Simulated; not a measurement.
# Bands of VCl₂O along high-symmetry lines by spin

VCl₂O, orthorhombic, space group Immm (No. 71); a = 3.469 Å, b = 3.577 Å and c = 12.636 Å. Calculated with the PBEsol+U functional (a plane-wave cutoff of 420 eV and 10 × 10 × 10 k-points). The cell of 4 atoms carries a moment of 1.00 μB. Zero is the Fermi level, the same for both spins.

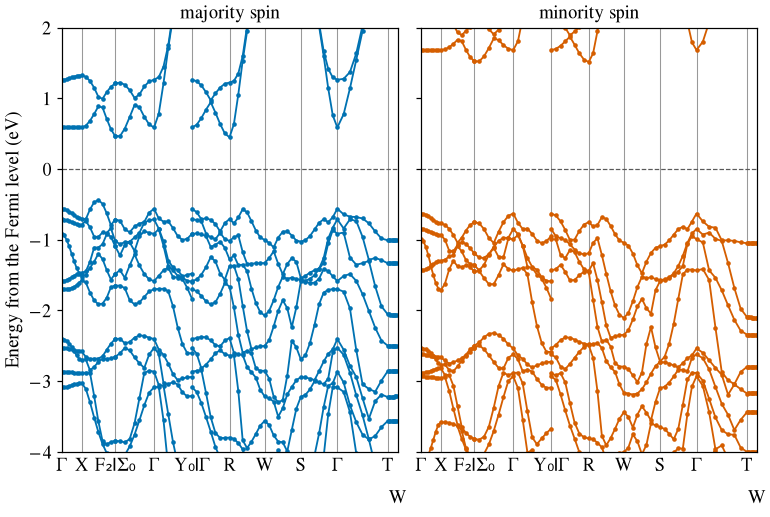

The majority spin has a gap of 0.89 eV at the Fermi level on these lines, from −0.44 to 0.45 eV. The minority spin has a gap of 2.14 eV at the Fermi level on these lines, from −0.63 to 1.51 eV. The bands are those of this one magnetic state; whether another order of the moments lies lower isn't tested here. The run says nothing on whether this crystal structure is the stable one.

Wall times of the underlying runs (PBEsol+U, spin-polarised, VCl2O, 4 atoms, k-mesh 10×10×10, cutoff 420 eV), all on 2 threads of AMD EPYC 9R45 (Zen 5), shared host:

| run | dense mesh | wall time |
| --- | --- | --- |
| cell relaxation | – | 63 s |
| SCF, dense-mesh levels and bands, from a saved state | 12×12×12 | 12 s |
